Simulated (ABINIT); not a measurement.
# Electron bands of HfO₂

HfO₂ in the tetragonal space group P4₂/nmc; a = 3.558 Å and c = 5.172 Å. The plot shows bands computed with PBE in ABINIT (a plane-wave cutoff of 980 eV). Dots are the computed points. Zero is the top of the valence band.

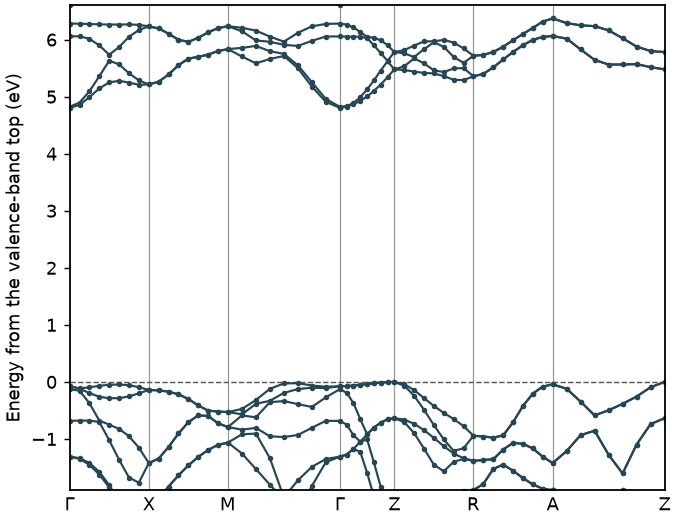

## Exercises

1. Where on the path does the valence band peak?
2. Where does the lowest empty state lie?
3. Is the gap on this path direct, and how large is it?

## Answers

1. At Z.
2. At Γ.
3. Indirect, 4.80 eV; the smallest vertical gap is 4.88 eV.

PBE as a rule gives too small a gap, so the measured one is probably larger. Spin–orbit coupling is left out; with Hf in the crystal it would split and shift some of these bands, gaps included. Pure HfO₂ takes this form only at high temperature.

Measured cost of this study's runs, whether or not they are used above (ABINIT, PBE, HfO2, 6 atoms, cutoff 36 Ha), all on 4 MPI ranks of Arm Neoverse V2, shared host:

| run | k-mesh | wall time |
| --- | --- | --- |
| SCF | 6×6×4 | 44 s |
| bands | – | 45 s |

Each time is that of one step. Some steps read the files of earlier runs, which need not all be listed here.
